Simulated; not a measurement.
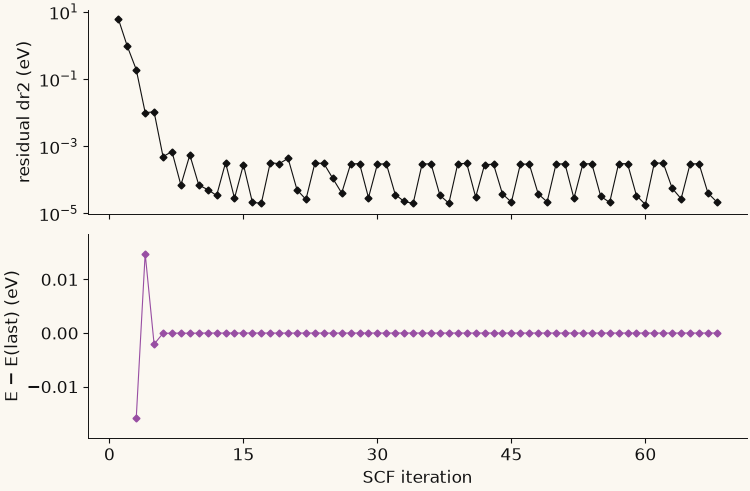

The plot shows the SCF iterations of a calculation: density residual dr2, Harris–Foulkes energy less its last value. The starting density is a sum of atomic densities corrected by a trained network. The first two energies lie far off the scale and aren't drawn.

Ga₂Os (6 atoms in the cell), run with an electronic-structure code.

```
crystal:
  lattice:
    - [0.0, 4.1285698918, 4.3528424817]
    - [2.3589103686, 0.0, 4.3528424817]
    - [2.3589103686, 4.1285698918, 0.0]
  atoms:
    - { symbol: Ga, position: [0.4173484993, 0.0826515007, 0.4173484993] }
    - { symbol: Ga, position: [0.0826515007, 0.4173484993, 0.0826515007] }
    - { symbol: Ga, position: [0.8326515007, 0.1673484993, 0.8326515007] }
    - { symbol: Ga, position: [0.1673484993, 0.8326515007, 0.1673484993] }
    - { symbol: Os, position: [0.75, 0.75, 0.75] }
    - { symbol: Os, position: [0.5, 0.5, 0.5] }
kpoints:
  mp_grid: { grid: [6, 6, 6] }
hamiltonian:
  xc: pbe
scf:
  occupations: { method: fixed }
  n_extra_bands: 5
  max_iter: 68
output:
  forces: true
  stress: true
  eigenvalues: true
total_charge: 2
```

Run as:
```bash
dft run input.yaml --threads 4 --pin off --max-ram 4608MiB --backend cpu --events-out ev --progress --plain --runs-dir out
```

**Did the calculation converge?**

Not converged after 68 iterations. The residual wanders between about 1.8 × 10⁻⁵ and 3 × 10⁻⁴ over the last 15 steps, with no lasting fall.

Cost: the run behind this (6 atoms in its input) lasted 41 s of wall time on 4 threads of Intel Xeon at 2.5 GHz (Skylake/Cascade Lake), with a peak memory of 0.51 GiB. The host was shared with other jobs. The program was a development build.
